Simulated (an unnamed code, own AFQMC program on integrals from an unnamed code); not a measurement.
# SiH3O (doublet): AFQMC on the coupled-cluster ladder as a free ligand, def2-TZVP, part 2 of 2

unnamed code, Gaussian basis, and an in-house AFQMC program on its integrals; all values are calculated; def2-TZVP, frozen cores. Earlier steps stand in the parts before.

## Step 8: wB97M-V (unrestricted)

in.yaml

```yaml
crystal:
  periodic: [false, false, false]
  atoms:
    - {symbol: Si, position_ang: [0.264157, -0.542920, 1.376774]}
    - {symbol: O, position_ang: [-0.649821, -0.405647, -0.025277]}
    - {symbol: H, position_ang: [-0.719295, -1.200542, 2.298190]}
    - {symbol: H, position_ang: [1.461290, -1.416105, 1.198139]}
    - {symbol: H, position_ang: [0.674318, 0.782554, 1.926755]}
basis:
  gaussian: {orbitals: def2-TZVP}
magnetization: {spin_polarized: true, initial_magnetization: 1}
hamiltonian: {xc: {name: wB97M-V}}
output: {orbitals: {seedname: orbitals}}
```

The run is started by

```bash
> dft run in.yaml --threads 1 --pin off --events-out ev --progress --plain --max-ram 5632MiB --backend cpu
```

Log, shortened:

```text
Functional definition: wB97M-V
  name "wB97M-V"
  cite "Mardirossian & Head-Gordon, J. Chem. Phys. 144, 214110 (2016) doi:10.1063/1.4952647"
  cite "Becke, J. Chem. Phys. 107, 8554 (1997) doi:10.1063/1.475007"
  cite "Vydrov & Van Voorhis, J. Chem. Phys. 133, 244103 (2010) doi:10.1063/1.3521275"
  # Of w^i u^j: cxij and so on, Table III.
[...]
  gx(w, u) = 1 - cx + cx01*u + cx10*w
  gss(w, u) = css00 + css04*u^4 + css10*w + css20*w^2 + css43*w^4*u^3
  gos(w, u) = cos00 + cos10*w + (cos20 + cos21*u)*w^2 + (cos60 + cos61*u)*w^6
[...]
      + integral(e_c_pw_mod_opposite_spin*gos(b97_w_opposite, b97_u_opposite)) + vv10(b, c)
535 factors; their error is unknown
142 factors; integrals over basis functions are off by at most 1.3e-5 eV
[...]
mean field -9971.60110969 eV, -366.4495817871 hartree, gradient 5.7e-6 eV, S^2 0.754161; 2 other end points of the search recorded, 0 dependent functions left out
reference -9971.60114880 eV, -366.4495832243 hartree; 13, 12 occupied and 73, 74 virtual orbitals, 535 factors
Total energy: -9971.60114880 eV, -366.4495832243 hartree
```

It took 14 s on 1 thread of AMD EPYC 7R13 (Zen 3), shared host; peak memory 0.74 GiB.

From the report: ⟨S²⟩ of the determinant 0.754 (pure doublet: 0.75).

## Step 9: B2PLYP (unrestricted)

in.yaml: that of step 8 with these lines changed.

```diff
@@ -11,3 +11,3 @@
 magnetization: {spin_polarized: true, initial_magnetization: 1}
-hamiltonian: {xc: {name: wB97M-V}}
-output: {orbitals: {seedname: orbitals}}
+hamiltonian: {xc: {name: B2PLYP}}
+correlation: {electrons: outside_noble_gas}
```

Same command.

Log, shortened:

```text
Functional definition: B2PLYP
  name "B2PLYP"
  cite "Grimme, J. Chem. Phys. 124, 034108 (2006) doi:10.1063/1.2148954"
  cite "Becke, Phys. Rev. A 38, 3098 (1988) doi:10.1103/PhysRevA.38.3098"
  cite "Lee, Yang & Parr, Phys. Rev. B 37, 785 (1988) doi:10.1103/PhysRevB.37.785"
[...]
568 factors; integrals over basis functions are off by at most 8.7e-4 eV
[...]
mean field -9965.55833951 eV, -366.2275140789 hartree, gradient 7.3e-6 eV, S^2 0.755545; 2 other end points of the search recorded, 0 dependent functions left out
6 core orbitals not correlated: weight in the atoms' cores, before any rotation towards them, 1.000 or more for the frozen orbitals, at most 0.000 for the correlated occupied ones
reference -9965.55847440 eV, -366.2275190361 hartree; 7, 6 occupied and 73, 74 virtual orbitals, 568 factors
second order -10.16656219 eV of doubles, -0.00000000 eV of singles
Total energy: -9968.30344619 eV, -366.3283948888 hartree
```

Wall time 4.4 s (1 thread of AMD EPYC 7R13 (Zen 3), shared host); peak memory 1.1 GiB.

From the report: ⟨S²⟩ of the determinant 0.756 (pure doublet: 0.75).

## Step 10: Phaseless AFQMC, CISD trial on UHF

It reads the integrals that the CCSD(T) run on this determinant wrote.

The run is started by

```bash
> afqmc ham --method phaseless --trial cisd --walkers 1900 --populations 20 --least-time 60 --time-step 0.005 --steps-per-block 50 --equilibration-blocks 28 --max-blocks 4000 --target-error 0.00013 --factor-cut 1e-05 --start spin_pure --seed 3944 --release-times 0.24,0.5,1,1.5 --release-step 0.02 --release-every 3 --taylor-order 6
```

Log:

```text
orbitals 80  electrons 7 6  factors 561 of 568
reference energy -365.56508912 Eh
CCSD correlation -0.34124873 Eh in 16 cycles, weight of the determinant in the CISD state 0.8797
energy of the start -365.906160 Eh
 block  time / (1/Eh)  mean weight  energy / Eh
     1     0.250  0.9995  -365.902912
     2     0.500  0.9999  -365.906638
     3     0.750  1.0003  -365.910263
     4     1.000  1.0003  -365.911063
     5     1.250  0.9999  -365.912346
     6     1.500  0.9999  -365.915279
     7     1.750  0.9998  -365.914908
     8     2.000  1.0000  -365.916039
     9     2.250  0.9993  -365.915284
    10     2.500  0.9995  -365.915223
    13     3.250  0.9991  -365.917910
    17     4.250  1.0001  -365.916144
    21     5.250  0.9998  -365.917534
    25     6.250  0.9998  -365.917272
    29     7.250  0.9996  -365.917596
    33     8.250  1.0000  -365.917087
    37     9.250  0.9993  -365.917228
    41    10.250  1.0005  -365.917280
    45    11.250  0.9994  -365.917160
    49    12.250  0.9991  -365.917830
    53    13.250  0.9998  -365.916553
    57    14.250  1.0006  -365.919219
    61    15.250  0.9999  -365.916408
    65    16.250  0.9992  -365.919017
    69    17.250  1.0004  -365.918789
    73    18.250  1.0004  -365.916894
    77    19.250  0.9996  -365.918113
    81    20.250  0.9998  -365.917585
    85    21.250  1.0007  -365.916554
    89    22.250  0.9996  -365.918563
    93    23.250  1.0007  -365.915864
    97    24.250  0.9996  -365.916329
   101    25.250  1.0003  -365.917198
   105    26.250  0.9999  -365.919766
   109    27.250  1.0003  -365.916108
   113    28.250  1.0003  -365.917278
   117    29.250  1.0003  -365.918029
   121    30.250  1.0002  -365.917132
   125    31.250  0.9995  -365.915760
   129    32.250  0.9991  -365.916399
   133    33.250  0.9996  -365.917616
   137    34.250  1.0000  -365.917714
   141    35.250  1.0004  -365.916933
   145    36.250  0.9989  -365.916448
   149    37.250  1.0006  -365.915963
   153    38.250  0.9998  -365.918570
   157    39.250  1.0008  -365.917411
   161    40.250  1.0001  -365.919543
   165    41.250  1.0006  -365.916262
   169    42.250  1.0006  -365.916741
   173    43.250  0.9994  -365.918020
error from the spread of 20 populations
released: time / (1/Eh)  energy / Eh  error  mean overlap
  0.24  -365.917445  0.000141  0.9976
  0.50  -365.917718  0.000090  0.9933
  1.00  -365.917663  0.000194  0.9919
  1.50  -365.917622  0.000197  0.9929
energy -365.917396 +/- 0.000148 Eh
```

Hardware: 1 × NVIDIA H100 80GB HBM3 with 2 threads of AMD EPYC 7R13 (Zen 3), shared host.

Energy -9957.1196 ± 0.0040 eV. Caveats: constraint bias not in the error.

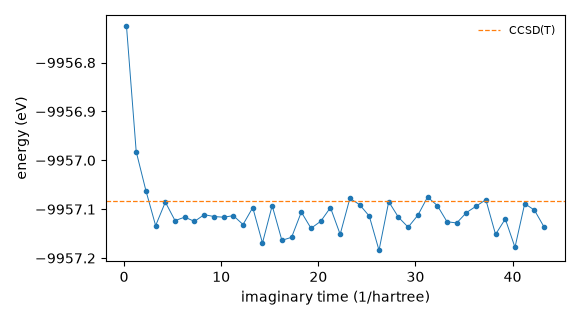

Block energies along the walk.

## Step 11: Phaseless AFQMC, single-determinant trial on UHF

It reads the integrals that the CCSD(T) run on this determinant wrote.

The run is started by

```bash
> afqmc ham --method phaseless --trial hf --walkers 1900 --populations 20 --least-time 40 --time-step 0.005 --steps-per-block 20 --equilibration-blocks 112 --max-blocks 4000 --target-error 0.00063 --factor-cut 1e-05 --start spin_pure --seed 6784 --taylor-order 6
```

Log:

```text
orbitals 80  electrons 7 6  factors 561 of 568
reference energy -365.56508912 Eh
CCSD correlation -0.34124873 Eh in 16 cycles, weight of the determinant in the CISD state 0.8797
energy of the start -365.565277 Eh
 block  time / (1/Eh)  mean weight  energy / Eh
     1     0.100  1.0022  -365.676962
     2     0.200  1.0025  -365.745728
     3     0.300  1.0025  -365.780997
     4     0.400  1.0027  -365.810615
     5     0.500  1.0015  -365.836199
     6     0.600  1.0019  -365.849667
     7     0.700  1.0012  -365.859044
     8     0.800  1.0011  -365.868698
     9     0.900  1.0016  -365.882812
    10     1.000  1.0007  -365.892095
    11     1.100  1.0002  -365.889530
    21     2.100  0.9996  -365.918572
    31     3.100  0.9996  -365.921104
    41     4.100  0.9996  -365.912844
    51     5.100  0.9999  -365.929233
    61     6.100  0.9999  -365.905363
    71     7.100  0.9995  -365.920892
    81     8.100  0.9997  -365.920740
    91     9.100  1.0001  -365.929474
   101    10.100  0.9999  -365.910615
   111    11.100  0.9995  -365.905920
   121    12.100  1.0002  -365.920373
   131    13.100  1.0003  -365.923756
   141    14.100  1.0003  -365.915998
   151    15.100  1.0009  -365.917188
   161    16.100  0.9999  -365.922181
   171    17.100  1.0007  -365.924182
   181    18.100  0.9998  -365.911892
   191    19.100  0.9995  -365.919470
   201    20.100  0.9999  -365.917986
   211    21.100  0.9997  -365.917062
   221    22.100  1.0002  -365.915466
   231    23.100  0.9998  -365.914737
   241    24.100  1.0002  -365.920918
   251    25.100  0.9992  -365.913710
   261    26.100  0.9998  -365.925412
   271    27.100  0.9995  -365.917916
   281    28.100  1.0001  -365.914254
   291    29.100  0.9998  -365.909655
   301    30.100  0.9994  -365.910238
   311    31.100  0.9999  -365.916195
   321    32.100  0.9998  -365.910723
   331    33.100  0.9999  -365.913154
   341    34.100  0.9992  -365.918927
   351    35.100  0.9999  -365.928413
   361    36.100  0.9999  -365.921386
   371    37.100  1.0001  -365.918953
   381    38.100  0.9999  -365.920420
   391    39.100  1.0009  -365.925414
   401    40.100  0.9996  -365.917623
   411    41.100  0.9993  -365.912806
   421    42.100  1.0003  -365.919671
   431    43.100  1.0000  -365.916318
error from the spread of 20 populations
energy -365.917357 +/- 0.000684 Eh
```

Energy -9957.1185 ± 0.0186 eV. Caveats: constraint bias not in the error.

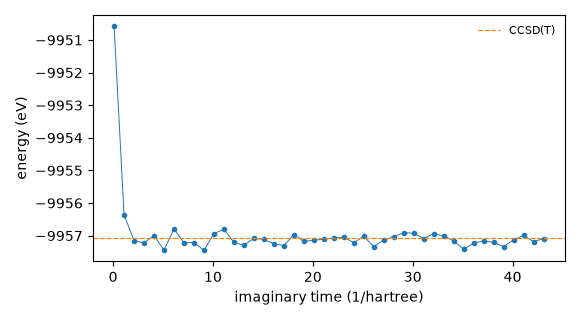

Block energies along the walk.

## Step 12: Free-projection AFQMC, CISD trial on UHF

It reads the integrals that the CCSD(T) run on this determinant wrote.

The run is started by

```bash
> afqmc ham --method free --trial cisd --walkers 1900 --time-step 0.03 --max-blocks 4000 --target-error 0.00025 --factor-cut 1e-05 --seed 2208 --times 0,0.21,0.42,0.81,1.2,1.8,2.4,3 --taylor-order 8
```

Log:

```text
orbitals 80  electrons 7 6  factors 561 of 568
reference energy -365.56508912 Eh
CCSD correlation -0.34124873 Eh in 16 cycles, weight of the determinant in the CISD state 0.8797
repeat  energy at the last time / Eh  error
    10  -365.917966  0.000331
    20  -365.917943  0.000298
    30  -365.917997  0.000210
time / (1/Eh)  energy / Eh  error  mean overlap
  0.00  -365.906344  0.000069  1.1369
  0.21  -365.912760  0.000086  1.1341
  0.42  -365.914880  0.000086  1.1342
  0.81  -365.916378  0.000119  1.1349
  1.20  -365.916997  0.000114  1.1320
  1.80  -365.917149  0.000162  1.1312
  2.40  -365.917381  0.000230  1.1300
  3.00  -365.917974  0.000204  1.1163
energy -365.917974 +/- 0.000204 Eh
```

Energy -9957.1353 ± 0.0056 eV. The run doesn't count as converged. Caveats: remainder of the start not in the error; start not forgotten.

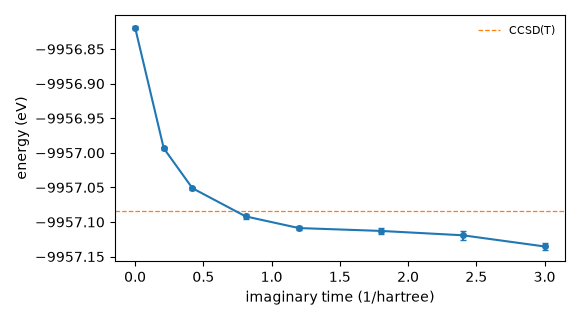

Energy against projection time, with error bars.

## Step 13: All levels side by side

On the UHF determinant, counted from CCSDT(Q) (a yardstick, not exact):

| level | energy (eV) | from CCSDT(Q) (meV) | statistical error (meV) |
| --- | --- | --- | --- |
| HF | -9947.5328 | +9594.5 |  |
| MP2 | -9955.8290 | +1298.3 |  |
| CCSD | -9956.8187 | +308.6 |  |
| CCSD(T) | -9957.0834 | +43.9 |  |
| CCSDT(Q) | -9957.1273 | 0.0 |  |
| Phaseless AFQMC, CISD trial, step 0.005, 1900 walkers | -9957.1196 | +7.7 | 4.0 |
| Phaseless AFQMC, single-determinant trial, step 0.005, 1900 walkers | -9957.1185 | +8.8 | 18.6 |

The functionals' totals stand on their own zeros and serve differences with other points: PBE -9966.605 eV; r2SCAN -9971.327 eV; PBE0 -9967.426 eV; B3LYP -9973.822 eV; wB97M-V -9971.601 eV; B2PLYP -9968.303 eV.

## Step 14: Results

The summary covers parts 1 to 2.

| quantity | value |
| --- | --- |
| CCSD(T) on UHF from CCSDT(Q) | +43.9 meV |
| Phaseless AFQMC, CISD trial on UHF from CCSDT(Q) | +7.7 ± 4.0 meV |
| Phaseless AFQMC, single-determinant trial on UHF from CCSDT(Q) | +8.8 ± 18.6 meV |

In words: On UHF the phaseless walk with the CISD trial lies +7.7 meV from CCSDT(Q), within three error bars. Error bars are statistical and leave out the constraint, the time step and what remains of the start.
